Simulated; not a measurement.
# PbTe: thermal expansion from first principles

PbTe in the cubic space group Fm3̄m, with a = 6.470 Å. Computed with PBE+D3(BJ) phonons from the program in the quasi-harmonic approximation.

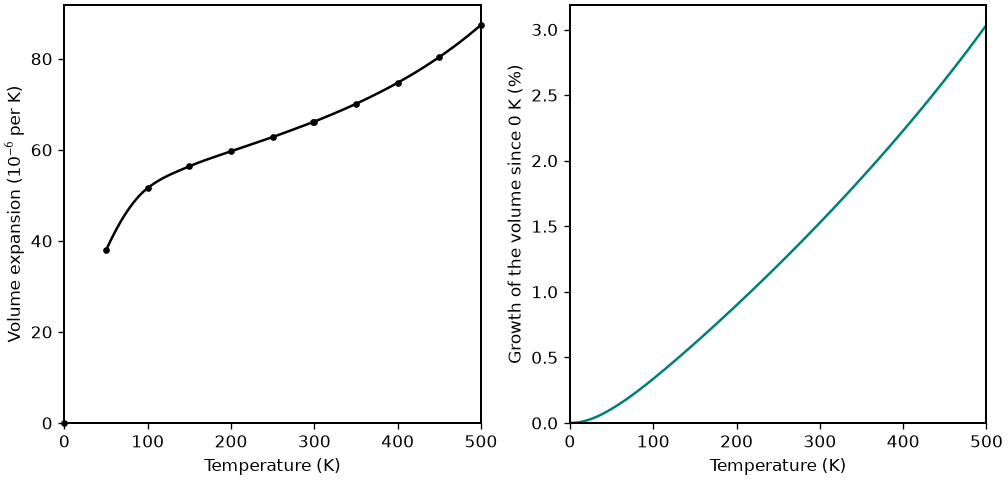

At 300 K the volume grows by 66.2 × 10⁻⁶ per kelvin, which is 22.1 × 10⁻⁶ for a length. From 0 to 500 K the volume grows by 3.04 % in all. The quasi-harmonic approximation behind this lets the phonons depend on the volume and on nothing else, which fails near melting.

The lowest polar modes of PbTe at the zone centre depend strongly on volume, functional and k-points, so their values here are no measure of the real ones.

Cost of the run (DFPT phonons and thermal expansion, PBE+D3(BJ), TePb, 2 atoms, k-mesh 8×8×8, cutoff 487.2 eV, q-mesh 4×4×4): 29 min of wall time on 4 threads of Arm Neoverse V2, shared host.
